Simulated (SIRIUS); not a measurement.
Input

```
{
  "control": {
    "processing_unit": "cpu",
    "std_evp_solver_name": "lapack",
    "gen_evp_solver_name": "lapack",
    "verbosity": 2,
    "print_forces": true,
    "ortho_rf": true,
    "use_second_variation": true,
    "rmt_max": 3.0,
    "num_bands_to_print": 24,
    "save_wf": true
  },
  "parameters": {
    "electronic_structure_method": "full_potential_lapwlo",
    "xc_functionals": ["XC_GGA_X_PBE", "XC_GGA_C_PBE"],
    "core_relativity": "dirac",
    "valence_relativity": "iora",
    "num_fv_states": 26,
    "smearing": "methfessel_paxton",
    "smearing_width": 0.0018374661,
    "pw_cutoff": 20,
    "gk_cutoff": 3.67,
    "lmax_apw": 10,
    "lmax_rho": 8,
    "lmax_pot": 8,
    "num_mag_dims": 0,
    "auto_rmt": 0,
    "ngridk": [8, 8, 8],
    "shiftk": [0, 0, 0],
    "num_dft_iter": 80,
    "energy_tol": 1e-07,
    "density_tol": 1e-05,
    "use_symmetry": true
  },
  "settings": {"tol_ne": 1e-10},
  "iterative_solver": {"type": "exact"},
  "mixer": {"type": "anderson", "beta": 0.5, "max_history": 8},
  "unit_cell": {
    "lattice_vectors": [[5.8962716962, 0.0, 0.0], [0.0, 5.8962716962, 0.0], [0.0, 0.0, 5.8962716962]],
    "atom_types": ["Cu", "Sc"],
    "atom_files": {"Cu": "Cu.json", "Sc": "Sc.json"},
    "atoms": {"Cu": [[0.0, 0.0, 0.0]], "Sc": [[0.5, 0.5, 0.5]]}
  }
}
```

Run with:

```sh
OMP_NUM_THREADS=1 sirius.scf --input=sirius_start.json --output=start.json
OMP_NUM_THREADS=1 sirius.scf --input=sirius.json --output=output.json --task=1
OMP_NUM_THREADS=1 sirius.scf --input=sirius_bands.json --output=bands_out.json --task=2
```

Below, planes, directions and counts refer to the conventional cell (a = 3.12 Å, b = 3.12 Å, c = 3.12 Å, α = 90.00°, β = 90.00°, γ = 90.00°).

Space group Pm-3m.

These are results of SIRIUS, SIRIUS Kohn-Sham DFT of a periodic cell, PBE, all-electron FP-LAPW, not measurements.

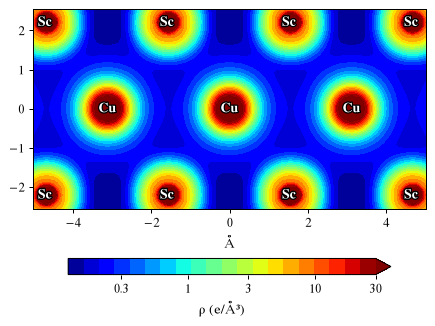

ScCu. Electron density on the (101̄) plane of the conventional cell.

The calculation treats all electrons.

Question: Read the bonding off the picture.

Answer: Atoms in the plane: Cu and Sc.
Sc–Cu (2.70 Å): ρ is about 0.23 e/Å³ halfway.
Between the atoms the lowest density in this plane is 0.11 e/Å³.

The PBE band structure behind this (2 atoms in its input) took 71 s of wall time on one thread of Arm Neoverse V1. The host was shared, so the time is rough.
